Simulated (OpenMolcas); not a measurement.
# Multiconfigurational calculation, with input and output: Ni⁴⁺

Ni⁴⁺, among 6 point charges of −1 e at 1.66 Å, octahedron (Oh), whose field is part of the energies. Computed at this level: state-averaged SS-CASPT2, IPEA shift 0.25, imaginary shift 0.1 hartree, closed shells 3s 3p correlated, active space 6 electrons in the shell 3d, basis ANO-RCC-VDZP, DKH2 scalar Hamiltonian, spin-orbit coupling by RASSI with atomic mean-field integrals (OpenMolcas).

### Results in brief

- outcome: converged; degenerate states are split by up to 345 cm⁻¹
- energy of the lowest spin-free term: −1522.95557 hartree
- energy of the lowest spin-orbit level: −1522.95912 hartree
- CASPT2 correlation energy: −0.2959 hartree
- largest spread among components of a term: 345.3 cm⁻¹
- lowest reference weight: 0.955
- hardware: 1 CPU thread, shared host
- wall time: 5 s

### Remarks

The components of ¹T1, which symmetry makes degenerate, are split by 345 cm⁻¹ in CASPT2, and those of 13 more by over 50 cm⁻¹. This is an artefact; the levels of such states rest on averages and are uncertain by about as much. Limits: point charges lack covalency, field too small at true ligand charges; small active space favours high spin, ground spin may be wrong.

### Input
```
&GATEWAY
Coord
1

Ni 0.0 0.0 0.0
Basis=ANO-RCC-VDZP
Group=XYZ
NoMove
AngMom=0.0 0.0 0.0
AMFI
XField
3 Angstrom 0
1.660000 0.000000 0.000000 -1.000000
0.000000 1.660000 0.000000 -1.000000
0.000000 0.000000 1.660000 -1.000000
&SEWARD
&RASSCF
FileOrb=start.orb
Symmetry=1
Spin=5
nActEl=6 0 0
Inactive=3 6
Ras2=5 0
CIRoot=5 5 1
SDav=5
CIMx=300
Iter=120 100
PrWF=0.3
OrbListing=Nothing
MaxOrb=0
>>> COPY $Project.JobIph JOB001
&RASSCF
FileOrb=start.orb
Symmetry=1
Spin=3
nActEl=6 0 0
Inactive=3 6
Ras2=5 0
CIRoot=45 45 1
SDav=45
CIMx=300
Iter=120 100
PrWF=0.3
OrbListing=Nothing
MaxOrb=0
>>> COPY $Project.JobIph JOB002
&RASSCF
FileOrb=start.orb
Symmetry=1
Spin=1
nActEl=6 0 0
Inactive=3 6
Ras2=5 0
CIRoot=50 50 1
SDav=50
CIMx=300
Iter=120 100
PrWF=0.3
OrbListing=Nothing
MaxOrb=0
>>> COPY $Project.JobIph JOB003
&RASSI
NrOfJobIphs=3 5 45 50
1 2 3 4 5
1 2 3 4 5 6 7 8 9 10 11 12 13 14 15 16 17 18 19 20 21 22 23 24 25 26 27
28 29 30 31 32 33 34 35 36 37 38 39 40 41 42 43 44 45
1 2 3 4 5 6 7 8 9 10 11 12 13 14 15 16 17 18 19 20 21 22 23 24 25 26 27
28 29 30 31 32 33 34 35 36 37 38 39 40 41 42 43 44 45 46 47 48 49 50
IphNames
JOB001
JOB002
JOB003
EJob
SpinOrbit
DIPRint=1.0
SOCoupling=1000.0
Subsets=2
Property=9
'ANGMOM' 1 'ANGMOM' 2 'ANGMOM' 3 'MLTPL  1' 1 'MLTPL  1' 2 'MLTPL  1' 3
'AMFI' 1 'AMFI' 2 'AMFI' 3
SOProperty=3
'ANGMOM' 1 'ANGMOM' 2 'ANGMOM' 3
>>> COPY JOB001 $Project.JobIph
&CASPT2
Multistate=5 1 2 3 4 5
NoMult
Frozen=2 3
IPEA=0.25
Imaginary=0.1
MaxIter=60
WThr=0.0 0.3 0.05
PrWF=0.5
NoMix
>>> COPY JOB002 $Project.JobIph
&CASPT2
Multistate=45 1 2 3 4 5 6 7 8 9 10 11 12 13 14 15 16 17 18 19 20 21 22
23 24 25 26 27 28 29 30 31 32 33 34 35 36 37 38 39 40 41 42 43 44 45
NoMult
Frozen=2 3
IPEA=0.25
Imaginary=0.1
MaxIter=60
WThr=0.0 0.3 0.05
PrWF=0.5
NoMix
>>> COPY JOB003 $Project.JobIph
&CASPT2
Multistate=50 1 2 3 4 5 6 7 8 9 10 11 12 13 14 15 16 17 18 19 20 21 22
23 24 25 26 27 28 29 30 31 32 33 34 35 36 37 38 39 40 41 42 43 44 45 46
47 48 49 50
NoMult
Frozen=2 3
IPEA=0.25
Imaginary=0.1
MaxIter=60
WThr=0.0 0.3 0.05
PrWF=0.5
NoMix
```

The file start.orb holds starting orbitals from an earlier step. A driver script formed the levels outside the program, from RASSI's spin-orbit matrix and the CASPT2 energies (for multi-state variants, the effective Hamiltonian), averaged over the components of each term or state. The log and the time are those of the CASPT2 step.

### Output (extracts)
```
--- CASPT2 ---
Orbital specifications:
      -----------------------

      Symmetry species                           1   2
                                                ag  au
      Frozen orbitals                            2   3
      Inactive orbitals                          1   3
      Active orbitals                            5   0
      Secondary orbitals                         7  13
      Deleted orbitals                           0   0
      Number of basis functions                 15  19
Type of calculation                        SS-CASPT2
      Fock operator                              state-specific
      IPEA shift                                 0.25
      Real shift                                 0.00
      Imaginary shift                            0.10
      The input orbitals will be transformed to quasi-canonical
Reference energy:       -1522.6597005823
      E2 (Non-variational):      -0.2958151423
      Shift correction:          -0.0000525489
      E2 (Variational):          -0.2958676912
      Total energy:           -1522.9555682735
      Residual norm:              0.0000004511
      Reference weight:           0.96479
      Contributions to the CASPT2 correlation energy
      Active & Virtual Only:         -0.0851699169
      One Inactive Excited:          -0.1472392648
      Two Inactive Excited:          -0.0634059607
Reference energy:       -1522.6597005823
      E2 (Non-variational):      -0.2958138808
      Shift correction:          -0.0000525450
      E2 (Variational):          -0.2958664258
      Total energy:           -1522.9555670081
      Residual norm:              0.0000004511
      Reference weight:           0.96479
      Contributions to the CASPT2 correlation energy
      Active & Virtual Only:         -0.0851690671
      One Inactive Excited:          -0.1472388307
      Two Inactive Excited:          -0.0634059830
::    CASPT2 Root  1     Total energy:  -1522.95556827
::    CASPT2 Root  2     Total energy:  -1522.95556701
::    CASPT2 Root  3     Total energy:  -1522.95556694
::    CASPT2 Root  4     Total energy:  -1522.94149950
::    CASPT2 Root  5     Total energy:  -1522.94150224
--- CASPT2 ---
Orbital specifications:
      -----------------------

      Symmetry species                           1   2
                                                ag  au
      Frozen orbitals                            2   3
      Inactive orbitals                          1   3
      Active orbitals                            5   0
      Secondary orbitals                         7  13
      Deleted orbitals                           0   0
      Number of basis functions                 15  19
Type of calculation                        SS-CASPT2
      Fock operator                              state-specific
      IPEA shift                                 0.25
      Real shift                                 0.00
      Imaginary shift                            0.10
      The input orbitals will be transformed to quasi-canonical
Reference energy:       -1522.5309165946
      E2 (Non-variational):      -0.2994652825
      Shift correction:          -0.0000517805
      E2 (Variational):          -0.2995170629
      Total energy:           -1522.8304336575
      Residual norm:              0.0000001518
      Reference weight:           0.96460
      Contributions to the CASPT2 correlation energy
      Active & Virtual Only:         -0.0845639178
      One Inactive Excited:          -0.1557348423
      Two Inactive Excited:          -0.0591665223
Reference energy:       -1522.5309165946
      E2 (Non-variational):      -0.2999421600
      Shift correction:          -0.0000519732
      E2 (Variational):          -0.2999941333
      Total energy:           -1522.8309107279
      Residual norm:              0.0000001265
      Reference weight:           0.96448
      Contributions to the CASPT2 correlation energy
      Active & Virtual Only:         -0.0847153542
      One Inactive Excited:          -0.1560105667
      Two Inactive Excited:          -0.0592162392
::    CASPT2 Root  1     Total energy:  -1522.83043366
::    CASPT2 Root  2     Total energy:  -1522.83091073
::    CASPT2 Root  3     Total energy:  -1522.83072521
::    CASPT2 Root  4     Total energy:  -1522.82629306
::    CASPT2 Root  5     Total energy:  -1522.82570138
::    CASPT2 Root  6     Total energy:  -1522.82585911
::    CASPT2 Root  7     Total energy:  -1522.82348198
::    CASPT2 Root  8     Total energy:  -1522.82342900
::    CASPT2 Root  9     Total energy:  -1522.82297061
::    CASPT2 Root 10     Total energy:  -1522.81778818
::    CASPT2 Root 11     Total energy:  -1522.81776418
::    CASPT2 Root 12     Total energy:  -1522.82454826
::    CASPT2 Root 13     Total energy:  -1522.82450484
::    CASPT2 Root 14     Total energy:  -1522.82452962
::    CASPT2 Root 15     Total energy:  -1522.81258246
::    CASPT2 Root 16     Total energy:  -1522.81253132
::    CASPT2 Root 17     Total energy:  -1522.81257476
::    CASPT2 Root 18     Total energy:  -1522.80866275
::    CASPT2 Root 19     Total energy:  -1522.80742438
::    CASPT2 Root 20     Total energy:  -1522.80724805
::    CASPT2 Root 21     Total energy:  -1522.80978170
::    CASPT2 Root 22     Total energy:  -1522.79954017
::    CASPT2 Root 23     Total energy:  -1522.79957182
::    CASPT2 Root 24     Total energy:  -1522.79954667
::    CASPT2 Root 25     Total energy:  -1522.79129585
::    CASPT2 Root 26     Total energy:  -1522.79104055
::    CASPT2 Root 27     Total energy:  -1522.78472381
::    CASPT2 Root 28     Total energy:  -1522.78477349
::    CASPT2 Root 29     Total energy:  -1522.78467335
::    CASPT2 Root 30     Total energy:  -1522.78531520
--- CASPT2 ---
Orbital specifications:
      -----------------------

      Symmetry species                           1   2
                                                ag  au
      Frozen orbitals                            2   3
      Inactive orbitals                          1   3
      Active orbitals                            5   0
      Secondary orbitals                         7  13
      Deleted orbitals                           0   0
      Number of basis functions                 15  19
Type of calculation                        SS-CASPT2
      Fock operator                              state-specific
      IPEA shift                                 0.25
      Real shift                                 0.00
      Imaginary shift                            0.10
      The input orbitals will be transformed to quasi-canonical
Reference energy:       -1522.4733612181
      E2 (Non-variational):      -0.2948451012
      Shift correction:          -0.0000469602
      E2 (Variational):          -0.2948920615
      Total energy:           -1522.7682532796
      Residual norm:              0.0000000486
      Reference weight:           0.96627
      Contributions to the CASPT2 correlation energy
      Active & Virtual Only:         -0.0830742793
      One Inactive Excited:          -0.1523340162
      Two Inactive Excited:          -0.0594368057
Reference energy:       -1522.4673598195
      E2 (Non-variational):      -0.2987542650
      Shift correction:          -0.0000503995
      E2 (Variational):          -0.2988046645
      Total energy:           -1522.7661644840
      Residual norm:              0.0000000941
      Reference weight:           0.96502
      Contributions to the CASPT2 correlation energy
      Active & Virtual Only:         -0.0837096703
      One Inactive Excited:          -0.1578070560
      Two Inactive Excited:          -0.0572375387
::    CASPT2 Root  1     Total energy:  -1522.76825328
::    CASPT2 Root  2     Total energy:  -1522.76616448
::    CASPT2 Root  3     Total energy:  -1522.76652367
::    CASPT2 Root  4     Total energy:  -1522.76495043
::    CASPT2 Root  5     Total energy:  -1522.76103194
::    CASPT2 Root  6     Total energy:  -1522.76119795
::    CASPT2 Root  7     Total energy:  -1522.76102981
::    CASPT2 Root  8     Total energy:  -1522.75514913
::    CASPT2 Root  9     Total energy:  -1522.75515250
::    CASPT2 Root 10     Total energy:  -1522.75246545
::    CASPT2 Root 11     Total energy:  -1522.75110863
::    CASPT2 Root 12     Total energy:  -1522.75029327
::    CASPT2 Root 13     Total energy:  -1522.75109413
::    CASPT2 Root 14     Total energy:  -1522.75703792
::    CASPT2 Root 15     Total energy:  -1522.75399207
::    CASPT2 Root 16     Total energy:  -1522.75404157
::    CASPT2 Root 17     Total energy:  -1522.75447256
::    CASPT2 Root 18     Total energy:  -1522.74703741
::    CASPT2 Root 19     Total energy:  -1522.74732465
::    CASPT2 Root 20     Total energy:  -1522.74063909
::    CASPT2 Root 21     Total energy:  -1522.74074074
::    CASPT2 Root 22     Total energy:  -1522.74071958
::    CASPT2 Root 23     Total energy:  -1522.72585754
::    CASPT2 Root 24     Total energy:  -1522.72833877
::    CASPT2 Root 25     Total energy:  -1522.72830005
::    CASPT2 Root 26     Total energy:  -1522.72826430
::    CASPT2 Root 27     Total energy:  -1522.71439619
::    CASPT2 Root 28     Total energy:  -1522.71438251
::    CASPT2 Root 29     Total energy:  -1522.67891694
::    CASPT2 Root 30     Total energy:  -1522.67497946
```

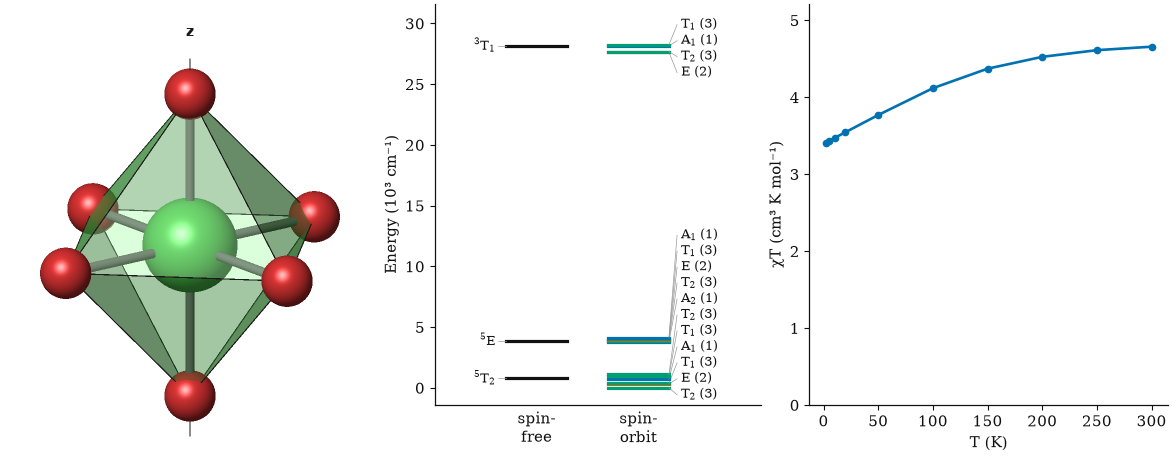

**Figure 1.** Ni⁴⁺ (3d⁶) among 6 point charges of −1 e at 1.66 Å, arranged as: octahedron (Oh), with its levels and susceptibility. Labels give the representation in O, Td, D4 or D3 as the site allows (double group for half-integer spin) where it could be assigned and, in brackets, the degeneracy; spin-free states, where drawn, share the zero of the spin-orbit levels. Powder susceptibility by Van Vleck's formula. The ground level is T₂, 3-fold degenerate, 100 % from states of spin multiplicity 5. The next level lies at 309 cm⁻¹ (E). The lowest spin-free state is ⁵T₂, from the free-ion D term; of the same spin there follows at 3,090 cm⁻¹ (⁵E) above it. χT is 3.41 cm³ K mol⁻¹ at 2 K and 4.66 at 300 K, an effective moment of 6.10 μB.
